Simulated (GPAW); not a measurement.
# Bands of SrHfN₂ along high-symmetry lines

SrHfN₂ (space group R3̄m, No. 166), with a = 3.357 Å and c = 17.766 Å. These bands were taken from an LDA calculation by GPAW (a plane-wave cutoff of 600 eV). Dots are the computed points. Zero is the top of the valence band.

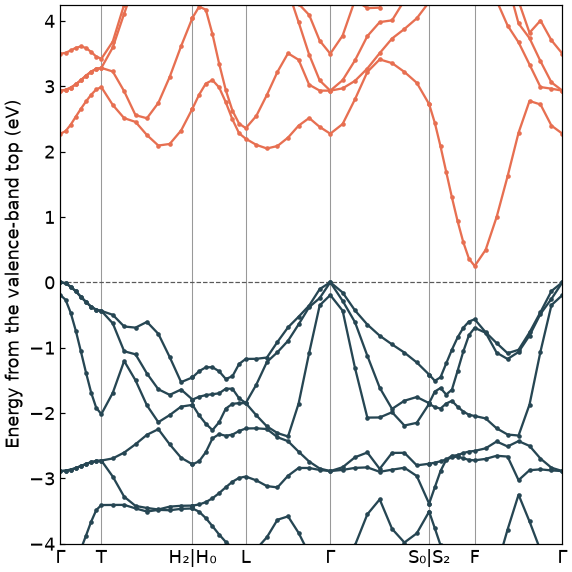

On the lines shown, the highest filled state is at Γ, the lowest empty one at F. That makes an indirect gap of 0.25 eV. Vertical transitions start at 0.82 eV, at F. Spin–orbit coupling is left out; with Hf in the crystal it would split and shift some of these bands, gaps included. The run says nothing on whether this crystal structure is the stable one.

Wall times in the study that this comes from, which may hold more runs than are used here (GPAW, LDA, SrHfN2, 4 atoms, cutoff 600 eV), all on 4 MPI ranks of Arm Neoverse V2, shared host:

| run | k-mesh | wall time |
| --- | --- | --- |
| SCF | 8×8×8 | 38 s |
| bands | – | 33 s |

Each time is that of one step. Some steps read the files of earlier runs, which need not all be listed here.
